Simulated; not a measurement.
# Al2O3 (R-3c): V_O, q = −1

One charge state (−1) of a vacancy in Al2O3 (R-3c), run in a cell of 90 host atoms with 1 O taken out.

Calculated with an electronic-structure code; plane-wave PAW DFT, PBEsol; relaxation and single points of a defect supercell at fixed charge in a uniform background.

## 1. Starting point

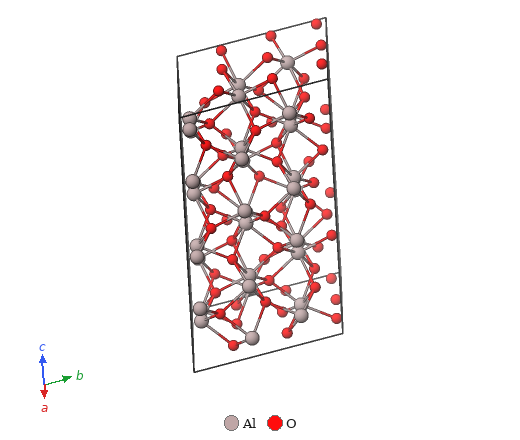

The cell as given, slightly off an axis (aluminium light grey, oxygen red). Bonds to atoms that aren't drawn are left out. Some periodic images of atoms are drawn too.

The cell holds 89 atoms: 36 Al and 53 O. Its edges and angles: a = 8.268 Å, b = 8.268 Å, c = 13.013 Å, α = 90.0°, β = 90.0°, γ = 120.0°. It derives from Al2O3 (space group R-3c). Nearest the centre at fractional (0.537, 0.435, 0.417): Al27 at 1.86 Å, Al35 at 1.86 Å, Al14 at 1.97 Å, Al5 at 1.97 Å, O63 at 2.53 Å, O38 at 2.53 Å, O50 at 2.62 Å, O49 at 2.62 Å. The cell carries charge −1.

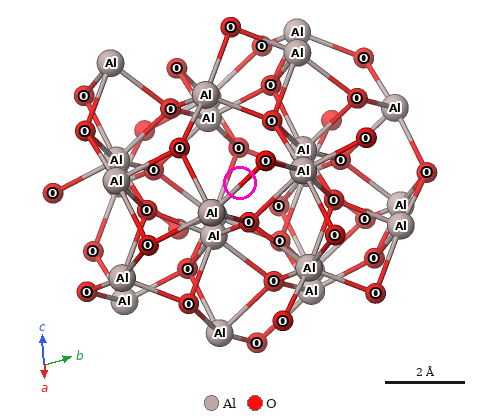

The atoms within 5 Å of the centre. A ring marks the centre wherever it is empty.

Screening for the image-charge correction: ε∞ = (3.29, 3.29, 3.26), ε0 = (9.66, 9.66, 11.75), from a response run on this crystal (DFPT, PBEsol) at that run's own cell.

The cell's shortest repeat is 8.3 Å.

The run is spin-polarised, with the moment locked to 1 μB.

## 2. Relaxing the atoms, PBEsol

Random displacements of about 0.05 Å break the site symmetry at the start, so that the relaxation can reach a distorted minimum if there is one. Forces are taken at one point at (¼, ¼, ¼). The cell holds 1 electron more than the neutral one, with a uniform background that keeps it neutral on the whole. The electron count is odd, so at least one spin is unpaired; this run locks the moment at 1 μB.

File qm1_M1.relax/input.yaml:

```yaml
crystal:
  lattice:
    - [7.15995799, 4.13380367, 0.0]
    - [-7.15995799, 4.13380367, 0.0]
    - [0.0, 0.0, 13.01286761]
  atoms:
    - { symbol: Al, position: [0.0, 0.0, 0.6479532] }
    - { symbol: Al, position: [0.0, 0.33333333, 0.98128653] }
    - { symbol: Al, position: [0.0, 0.66666667, 0.31461986] }
    - { symbol: Al, position: [0.33333333, 0.0, 0.98128653] }
    - { symbol: Al, position: [0.33333333, 0.33333333, 0.31461986] }
    - { symbol: Al, position: [0.33333333, 0.66666667, 0.6479532] }
    - { symbol: Al, position: [0.66666667, 0.0, 0.31461986] }
    - { symbol: Al, position: [0.66666667, 0.33333333, 0.6479532] }
    - { symbol: Al, position: [0.66666667, 0.66666667, 0.98128653] }
    - { symbol: Al, position: [0.0, 0.0, 0.8520468] }
    - { symbol: Al, position: [0.0, 0.33333333, 0.18538014] }
    - { symbol: Al, position: [0.0, 0.66666667, 0.51871347] }
    - { symbol: Al, position: [0.33333333, 0.0, 0.18538014] }
    - { symbol: Al, position: [0.33333333, 0.33333333, 0.51871347] }
    - { symbol: Al, position: [0.33333333, 0.66666667, 0.8520468] }
    - { symbol: Al, position: [0.66666667, 0.0, 0.51871347] }
    - { symbol: Al, position: [0.66666667, 0.33333333, 0.8520468] }
    - { symbol: Al, position: [0.66666667, 0.66666667, 0.18538014] }
    - { symbol: Al, position: [0.0, 0.0, 0.1479532] }
    - { symbol: Al, position: [0.0, 0.33333333, 0.48128653] }
    - { symbol: Al, position: [0.0, 0.66666667, 0.81461986] }
    - { symbol: Al, position: [0.33333333, 0.0, 0.48128653] }
    - { symbol: Al, position: [0.33333333, 0.33333333, 0.81461986] }
    - { symbol: Al, position: [0.33333333, 0.66666667, 0.1479532] }
    - { symbol: Al, position: [0.66666667, 0.0, 0.81461986] }
    - { symbol: Al, position: [0.66666667, 0.33333333, 0.1479532] }
    - { symbol: Al, position: [0.66666667, 0.66666667, 0.48128653] }
    - { symbol: Al, position: [0.0, 0.0, 0.3520468] }
    - { symbol: Al, position: [0.0, 0.33333333, 0.68538014] }
    - { symbol: Al, position: [0.0, 0.66666667, 0.01871347] }
    - { symbol: Al, position: [0.33333333, 0.0, 0.68538014] }
    - { symbol: Al, position: [0.33333333, 0.33333333, 0.01871347] }
    - { symbol: Al, position: [0.33333333, 0.66666667, 0.3520468] }
    - { symbol: Al, position: [0.66666667, 0.0, 0.01871347] }
    - { symbol: Al, position: [0.66666667, 0.33333333, 0.3520468] }
    - { symbol: Al, position: [0.66666667, 0.66666667, 0.68538014] }
    - { symbol: O, position: [0.23138944, 0.1019439, 0.08333333] }
    - { symbol: O, position: [0.23138944, 0.43527723, 0.41666667] }
    - { symbol: O, position: [0.23138944, 0.76861056, 0.75] }
    - { symbol: O, position: [0.56472277, 0.1019439, 0.41666667] }
    - { symbol: O, position: [0.56472277, 0.43527723, 0.75] }
    - { symbol: O, position: [0.56472277, 0.76861056, 0.08333333] }
    - { symbol: O, position: [0.8980561, 0.1019439, 0.75] }
    - { symbol: O, position: [0.8980561, 0.43527723, 0.08333333] }
    - { symbol: O, position: [0.8980561, 0.76861056, 0.41666667] }
    - { symbol: O, position: [0.12944554, 0.23138944, 0.91666667] }
    - { symbol: O, position: [0.12944554, 0.56472277, 0.25] }
    - { symbol: O, position: [0.12944554, 0.8980561, 0.58333333] }
    - { symbol: O, position: [0.46277887, 0.23138944, 0.25] }
    - { symbol: O, position: [0.46277887, 0.56472277, 0.58333333] }
    - { symbol: O, position: [0.46277887, 0.8980561, 0.91666667] }
    - { symbol: O, position: [0.7961122, 0.23138944, 0.58333333] }
    - { symbol: O, position: [0.7961122, 0.56472277, 0.91666667] }
    - { symbol: O, position: [0.7961122, 0.8980561, 0.25] }
    - { symbol: O, position: [0.2038878, 0.1019439, 0.75] }
    - { symbol: O, position: [0.2038878, 0.43527723, 0.08333333] }
    - { symbol: O, position: [0.2038878, 0.76861056, 0.41666667] }
    - { symbol: O, position: [0.53722113, 0.1019439, 0.08333333] }
    - { symbol: O, position: [0.53722113, 0.76861056, 0.75] }
    - { symbol: O, position: [0.87055446, 0.1019439, 0.41666667] }
    - { symbol: O, position: [0.87055446, 0.43527723, 0.75] }
    - { symbol: O, position: [0.87055446, 0.76861056, 0.08333333] }
    - { symbol: O, position: [0.23138944, 0.12944554, 0.41666667] }
    - { symbol: O, position: [0.23138944, 0.46277887, 0.75] }
    - { symbol: O, position: [0.23138944, 0.7961122, 0.08333333] }
    - { symbol: O, position: [0.56472277, 0.12944554, 0.75] }
    - { symbol: O, position: [0.56472277, 0.46277887, 0.08333333] }
    - { symbol: O, position: [0.56472277, 0.7961122, 0.41666667] }
    - { symbol: O, position: [0.8980561, 0.12944554, 0.08333333] }
    - { symbol: O, position: [0.8980561, 0.46277887, 0.41666667] }
    - { symbol: O, position: [0.8980561, 0.7961122, 0.75] }
    - { symbol: O, position: [0.1019439, 0.2038878, 0.25] }
    - { symbol: O, position: [0.1019439, 0.53722113, 0.58333333] }
    - { symbol: O, position: [0.1019439, 0.87055446, 0.91666667] }
    - { symbol: O, position: [0.43527723, 0.2038878, 0.58333333] }
    - { symbol: O, position: [0.43527723, 0.53722113, 0.91666667] }
    - { symbol: O, position: [0.43527723, 0.87055446, 0.25] }
    - { symbol: O, position: [0.76861056, 0.2038878, 0.91666667] }
    - { symbol: O, position: [0.76861056, 0.53722113, 0.25] }
    - { symbol: O, position: [0.76861056, 0.87055446, 0.58333333] }
    - { symbol: O, position: [0.1019439, 0.23138944, 0.58333333] }
    - { symbol: O, position: [0.1019439, 0.56472277, 0.91666667] }
    - { symbol: O, position: [0.1019439, 0.8980561, 0.25] }
    - { symbol: O, position: [0.43527723, 0.23138944, 0.91666667] }
    - { symbol: O, position: [0.43527723, 0.56472277, 0.25] }
    - { symbol: O, position: [0.43527723, 0.8980561, 0.58333333] }
    - { symbol: O, position: [0.76861056, 0.23138944, 0.25] }
    - { symbol: O, position: [0.76861056, 0.56472277, 0.58333333] }
    - { symbol: O, position: [0.76861056, 0.8980561, 0.91666667] }
  host:
    repeats: [1, 1, 1]
    atoms:
      - { symbol: Al, position: [0.0, 0.0, 0.6479532] }
      - { symbol: Al, position: [0.0, 0.33333333, 0.98128653] }
      # ... 88 more atoms of the perfect host
total_charge: -1
basis:
  ecutwfc: 420
  xc_grid: 2
hamiltonian:
  xc: pbesol
  pseudopotentials: { kind: paw, paw: { folder: soft_1 }, xc_functional: pbe }
kpoints:
  mp_grid: { grid: [1, 1, 1], shift: [0.25, 0.25, 0.25] }
magnetization:
  spin_polarized: true
  initial_magnetization: 1
  spin_locking: { lock_magnetization: hard }
scf:
  occupations: { method: fixed }
  max_iter: 80
output:
  forces: true
  charged_corrections:
    epsilon: [3.29, 3.29, 3.26]
    static_epsilon: [9.66, 9.66, 11.75]
    defect_position: [0.537221, 0.435277, 0.416667]
relax:
  f_tol: 0.02
  max_steps: 80
  random_displacement: { amplitude: 0.05, seed: 6620 }
checkpoint:
  write: "../qm1_M1.relax.run"
  compress: false
  write_wavefunctions: true
  write_every: 100000
```

Launch:

```bash
dft run input.yaml --threads 4 --pin off --max-ram 7536MiB --backend cpu --events-out ev --progress --plain --runs-dir out
```

Numbers of over 12 decimals in the logs are rounded to 6 here.

What it wrote:

```text
[... repeated set-up lines and file paths are left out, and long positions are rounded to six places ...]
Engine: dft, aarch64-unknown-linux-gnu
Pseudopotentials: kind: paw
Pseudopotential: Al, paw, valence charge 3, recommended cutoff 420 eV (normal), soft_1/Al.paw
Pseudopotential: O, paw, valence charge 6, recommended cutoff 420 eV (normal), soft_1/O.paw
Functional definition: PBEsol
  exchange = pbesol_x
  correlation = pbesol_c
Crystal: 89 atoms, lattice volume = 770.306 Å³
Basis set: ecut = 420 eV, 15025 PW (Γ), exchange–correlation on 120×120×180 points (8 copies of the dense FFT grid, shifted against one another)
Bands: 303, of which v1, the nominal top of the filled ones, is band 214 counted from 1 (213 counted from 0)
Symmetry: 1 space group operations
k-points: 1
Non-local potential: Al, projectors of the file, l = 0: 2, l = 1: 2, l = 2: 1
Non-local potential: O, projectors of the file, l = 0: 2, l = 1: 2, l = 2: 1
PAW form: soft (Blöchl's): semilocal exchange-correlation on the pseudo side does not see the compensation charge
PAW frozen core: Al, regenerated for the run's functional, and the local potential with it (the file was generated under x = pbe(κ = 0.804, μ = 0.219515), c = pbe(β = 0.066725))
PAW frozen core: O, regenerated for the run's functional, and the local potential with it (the file was generated under x = pbe(κ = 0.804, μ = 0.219515), c = pbe(β = 0.066725))
PAW one-centre angular grid: Al, 110 points (default); XC on 64 Gauss nodes
PAW one-centre angular grid: O, 110 points (default); XC on 64 Gauss nodes
Initial density: superposition of atomic densities (chi_scale 0.1, normalization cell, long waves kept (reshape's long-wave potential 0.27 eV rms))
Starting moments: Σ|m| = 1 μB on 89 of 89 sites
Initial wavefunctions: pseudopotential atomic-orbital guess
Functional: x = pbesol(κ = 0.804, μ = 0.123457), c = pbesol(β = 0.046)
SCF iter   1: F=—  HF=-48755.003491 eV  |F-HF|=—  |Δ(HF+E_count)|=         —  Δρ=5.55e-2 (↑5.51e-2 ↓5.55e-2)  dr2=9.29e1  dr2_m=4.95e-2  M=1.000 μB ∫|m|=1.004 μB  β_m=0.30  ethr=3.10e-3  ⟨swp⟩=5.0  Hψ=1828  notcnv=0  defer=174
preconditioner: auto → Resta (q_TF=auto, 2.473 Å⁻¹)  ε∞=3.3  [insulator: Δε(μ)=0.072 eV  Ē_g=18.186 eV  n_scr=196 (ndim 8)  ℏωp=27.6 eV  f_vac=0.000  ε∞_Penn≈3.3]
spin=Collinear: Resta preconditioning applied to the charge; magnetization (m = ρ↑ − ρ↓) channel mixes plain (no charge-response kernel on spin).
SCF iter   2: F=—  HF=-48735.705228 eV  |F-HF|=—  |Δ(HF+E_count)|=    1.93e1  Δρ=2.75e-2 (↑2.71e-2 ↓2.75e-2)  dr2=2.41e1  dr2_m=2.32e-2  M=1.000 μB ∫|m|=1.005 μB  β_m=0.44  ethr=3.10e-3  ⟨swp⟩=3.0  Hψ=1023  notcnv=0  defer=168
SCF iter   3: F=—  HF=-48729.478797 eV  |F-HF|=—  |Δ(HF+E_count)|=    6.23e0  Δρ=1.17e-2 (↑1.15e-2 ↓1.17e-2)  dr2=2.15e0  dr2_m=4.04e-3  M=1.000 μB ∫|m|=1.028 μB  β_m=0.65  ethr=3.10e-3  ⟨swp⟩=2.5  Hψ=869  notcnv=0  defer=174
SCF iter   4: F=—  HF=-48729.099455 eV  |F-HF|=—  |Δ(HF+E_count)|=   3.79e-1  Δρ=3.13e-3 (↑3.13e-3 ↓2.25e-3)  dr2=3.57e-1  dr2_m=5.88e-3  M=1.000 μB ∫|m|=1.029 μB  β_m=0.60  ethr=5.05e-4  ⟨swp⟩=2.0  Hψ=627  notcnv=0  defer=175
SCF iter   5: F=—  HF=-48729.061946 eV  |F-HF|=—  |Δ(HF+E_count)|=   3.75e-2  Δρ=6.37e-4 (↑5.85e-4 ↓6.37e-4)  dr2=6.58e-3  dr2_m=7.76e-5  M=1.000 μB ∫|m|=1.033 μB  β_m=0.64  ethr=8.35e-5  ⟨swp⟩=4.0  Hψ=744  notcnv=0  defer=175
SCF iter   6: F=—  HF=-48729.065309 eV  |F-HF|=—  |Δ(HF+E_count)|=   3.36e-3  Δρ=2.65e-4 (↑2.65e-4 ↓2.59e-4)  dr2=1.26e-3  dr2_m=2.18e-5  M=1.000 μB ∫|m|=1.033 μB  β_m=0.74  ethr=1.54e-6  ⟨swp⟩=2.0  Hψ=878  notcnv=0  defer=175
SCF iter   7: F=—  HF=-48729.066083 eV  |F-HF|=—  |Δ(HF+E_count)|=   7.73e-4  Δρ=6.56e-5 (↑6.56e-5 ↓5.56e-5)  dr2=9.93e-5  dr2_m=1.19e-6  M=1.000 μB ∫|m|=1.034 μB  β_m=0.81  ethr=2.96e-7  ⟨swp⟩=2.0  Hψ=811  notcnv=0  defer=175
SCF iter   8: F=—  HF=-48729.066104 eV  |F-HF|=—  |Δ(HF+E_count)|=   2.17e-5  Δρ=2.91e-5 (↑2.91e-5 ↓2.85e-5)  dr2=1.95e-5  dr2_m=3.83e-8  M=1.000 μB ∫|m|=1.034 μB  β_m=0.76  ethr=2.33e-8  ⟨swp⟩=2.0  Hψ=797  notcnv=0  defer=175
SCF iter   9: F=-48729.066102 eV  HF=-48729.066103 eV  |F-HF|=1.03e-6  |Δ(HF+E_count)|=   1.15e-6  Δρ=1.01e-5 (↑1.01e-5 ↓9.77e-6)  dr2=2.50e-6  dr2_m=4.52e-9  M=1.000 μB ∫|m|=1.034 μB  ethr=2.34e-9  ⟨swp⟩=4.0  Hψ=1408  notcnv=0
SCF 1 converged in 9 iterations: F = -48729.066102 eV  dr2 = 2.50e-6
  greatest PAW one-centre occupation: 0.866 electrons in one spin orbital (limit 2), on the O atom at site 62 (counted from 0), in its partial waves of l = 0
relax step   1: F+E_penalty+E_count = -48729.06610214 eV  Δ(F+E_penalty+E_count) = +0.000e0 eV  max|allowed force component| = 1.799e0 eV/Å  Δτ_max = 0.0000 Å  (9 SCF iters, dr2 threshold 1.00e-5 eV, accepted)
[...]
relax step   2: F+E_penalty+E_count = -48730.68111974 eV  Δ(F+E_penalty+E_count) = -1.615e0 eV  max|allowed force component| = 1.326e0 eV/Å  Δτ_max = 0.0954 Å  (5 SCF iters, dr2 threshold 1.00e-4 eV, accepted)
relax step   3: F+E_penalty+E_count = -48731.78547787 eV  Δ(F+E_penalty+E_count) = -1.104e0 eV  max|allowed force component| = 7.667e-1 eV/Å  Δτ_max = 0.2000 Å  (6 SCF iters, dr2 threshold 1.00e-4 eV, accepted)
relax step   4: F+E_penalty+E_count = -48731.93642599 eV  Δ(F+E_penalty+E_count) = -1.509e-1 eV  max|allowed force component| = 6.034e-1 eV/Å  Δτ_max = 0.2000 Å  (6 SCF iters, dr2 threshold 1.00e-4 eV, accepted)
relax step   5: F+E_penalty+E_count = -48732.04779404 eV  Δ(F+E_penalty+E_count) = -1.114e-1 eV  max|allowed force component| = 2.235e-1 eV/Å  Δτ_max = 0.0363 Å  (5 SCF iters, dr2 threshold 1.00e-4 eV, accepted)
relax step   6: F+E_penalty+E_count = -48732.00588193 eV  Δ(F+E_penalty+E_count) = +4.191e-2 eV  max|allowed force component| = 7.773e-1 eV/Å  Δτ_max = 0.1957 Å  (6 SCF iters, dr2 threshold 6.85e-6 eV, rejected (line search))
relax step   7: F+E_penalty+E_count = -48732.07894934 eV  Δ(F+E_penalty+E_count) = -3.116e-2 eV  max|allowed force component| = 1.563e-1 eV/Å  Δτ_max = 0.0779 Å  (8 SCF iters, accepted)
relax step   8: F+E_penalty+E_count = -48732.03971791 eV  Δ(F+E_penalty+E_count) = +3.923e-2 eV  max|allowed force component| = 3.764e-1 eV/Å  Δτ_max = 0.0919 Å  (7 SCF iters, dr2 threshold 3.35e-6 eV, rejected (line search))
relax step   9: F+E_penalty+E_count = -48732.08396826 eV  Δ(F+E_penalty+E_count) = -5.019e-3 eV  max|allowed force component| = 3.856e-2 eV/Å  Δτ_max = 0.0426 Å  (8 SCF iters, accepted)
relax step  10: F+E_penalty+E_count = -48732.08450891 eV  Δ(F+E_penalty+E_count) = -5.407e-4 eV  max|allowed force component| = 2.600e-2 eV/Å  Δτ_max = 0.0104 Å  (6 SCF iters, accepted)
[...]
relax step  11: F+E_penalty+E_count = -48732.08464649 eV  Δ(F+E_penalty+E_count) = -1.376e-4 eV  max|allowed force component| = 1.918e-2 eV/Å  Δτ_max = 0.0057 Å  (5 SCF iters, accepted)
NSCF: frozen V_eff on 1 k-points
the band table was solved once a step of the walk had ended and its energy, with any forces and stress, was formed, with the checks that follow a solve (3102 applications of the Hamiltonian). They found nothing against the state; [...]
SCF converged after 5 iterations
Magnetization: 1.0000 μB (214.0000 up, 213.0000 down)
Absolute magnetization: 1.0616 μB (∫|ρ↑−ρ↓|, with the PAW one-centre terms)
Spin contamination: 0.0033 ħ² per cell (⟨S²⟩ above its minimum at these occupations)
Per-site moments (μB) at R_I (Å): [(7.471253193512069e-5, 0.765994), (2.9617452794388502e-5, 0.768316), (-0.000152589, 0.769701), [... 86 left out ...]
Free energy (F): -48732.084646 eV
Harris-Foulkes:  -48732.084647 eV  (|F-HF|=2.86e-8)
Internal energy: -48732.084646 eV  (E = F + TS)
E sigma→0 (E₀):  -48732.084646 eV
Fermi energy:    13.059473 (↑ 13.059473, ↓ 9.596759) eV
--- Per-component energies (eV) ---
  E_band       = 478.019768
  E_kinetic    = 10064.501040
  E_local      = -17708.914408  (includes V_loc(G=0)·N_el)
  E_nonlocal   = 3131.586477
  E_hartree    = 6730.249439
  E_xc         = -5201.875132
  E_vxc        = -6010.142279  (∫ρ·V_xc dr)
  E_paw        = -24793.579951  (= ΣΔE_a)
  E_vpaw       = -2459.551214  (= ΣTr[D̂ρ^β])
  E_aug_tail   = 0.041989  (compensation charges beyond the density's cutoff)
  E_ewald      = -20956.653366
  E_core_change = 2.559266  (= ΣΔE_core)
  E_smearing   = -0.000000  (= −TS)
  E_closure    = 0.000000  (closes the sum)
  E_deformation_potential = -18.430377  (in the stress; not in F)
  Σ components = -48732.084646   (vs F -48732.084646, Δ=0.00e0)
--- Forces (eV/Å), atoms counted from 1 ---
  atom   1  Al    -0.00270048    -0.00313724    -0.00211954
  atom   2  Al    -0.00215808    -0.00074631    -0.00102100
  [... 2 atoms left out ...]
  atom   5  Al    -0.00343205     0.00139629    -0.00475068
  [... 8 atoms left out ...]
  atom  14  Al    -0.00001338    -0.00392630     0.00069932
  [... 12 atoms left out ...]
  atom  27  Al    -0.00843154     0.00946097     0.00445159
  [... 7 atoms left out ...]
  atom  35  Al     0.00707761    -0.01917592    -0.00115230
  [... 2 atoms left out ...]
  atom  38  O      0.00222032     0.00008062     0.00479830
  [... 10 atoms left out ...]
  atom  49  O      0.00005675    -0.00814538     0.00334689
  atom  50  O      0.00895971    -0.00069720    -0.00783225
  [... 12 atoms left out ...]
  atom  63  O     -0.00123280     0.00298765    -0.00928928
  [... 11 atoms left out ...]
  atom  75  O     -0.00151167     0.00797949     0.00358167
  [... 12 atoms left out ...]
  atom  88  O      0.00113339    -0.01169458     0.01610284
  [... 1 atom left out ...]
  max |Σ_I F_I| component: 3.81e-5 eV/Å
--- Charged-cell corrections in eV (Makov–Payne, q = -1.000 e, ε = [9.660, 9.660, 11.750]) ---
  F (periodic)     = -48732.084646  (uncorrected; the corrections below are reported, never added to it)
  E_corr1          = +0.203317  (monopole, q²α_M/2ε̄L, of the cell on which ε is isotropic)
  F Makov-Payne    = -48731.881330  (F + E_corr1; no measured alignment; for a localised charge, not one spread in a band: unchecked)
  no potential alignment in this run, which stands beside a crystal: run the host's input off dft write-host-input, and read the two finished runs by dft place-levels (neither reads a slab, a wire or a sheet, whose cell leaves a vacuum)
--- Band table (eV) ---
  k-point 0 ↑: bands = ["-11.4475", "-11.1753", "-11.1101", "-11.0772", [... 295 left out ...] "20.5137", "20.5515", "20.5986", "20.6374"]
  k-point 0 ↓: bands = ["-11.4444", "-11.1690", "-11.1080", "-11.0731", [... 295 left out ...] "20.5380", "20.5667", "20.6118", "20.6533"]
--- Relaxed structure (11 steps of the walk, 9 accepted, 0 SCFs on fresh bases) ---
  F+E_penalty+E_count = -48732.08464649 eV   max|allowed force component| = 1.918e-2 eV/Å
  atoms:
    - { symbol: Al, position: [0.002367, 0.001823, 0.646779] }
    - { symbol: Al, position: [-0.000135, 0.331905, 0.981252] }
    [... 2 atoms left out ...]
    - { symbol: Al, position: [0.329100, 0.322953, 0.311873] }
    [... 8 atoms left out ...]
    - { symbol: Al, position: [0.337105, 0.335863, 0.512694] }
    [... 12 atoms left out ...]
    - { symbol: Al, position: [0.670925, 0.666818, 0.478223] }
    [... 7 atoms left out ...]
    - { symbol: Al, position: [0.642856, 0.367662, 0.378310] }
    [... 2 atoms left out ...]
    - { symbol: O, position: [0.231399, 0.436375, 0.416157] }
    [... 10 atoms left out ...]
    - { symbol: O, position: [0.453906, 0.223758, 0.242542] }
    - { symbol: O, position: [0.464498, 0.564404, 0.583258] }
    [... 12 atoms left out ...]
    - { symbol: O, position: [0.219321, 0.119615, 0.417472] }
    [... 11 atoms left out ...]
    - { symbol: O, position: [0.438128, 0.207357, 0.581771] }
    [... 12 atoms left out ...]
    - { symbol: O, position: [0.779133, 0.569346, 0.590368] }
    [... 1 atom left out ...]
```

It took 3.7 min on 4 threads of Arm Neoverse V1, shared host; peak memory 2.7 GiB; 14 min of CPU time.

(Part 1 of 2 ends here.)

[Logs are printed without paths, hosts, clocks, repeated set-up lines and the standing remarks that a program may print on its own settings, such as how far it seeks lower states.]

[Hosts, paths, dates, database ids (printed as entryN), source tags and the programs' standing remarks are cut or masked in the printed files.]

[A defect's name tells the site on which it was built; relaxed atoms can leave that site.]

[For some hosts the program warned that the k-mesh of the response run may be too coarse for force constants and the static dielectric constant; such warnings are not shown here.]
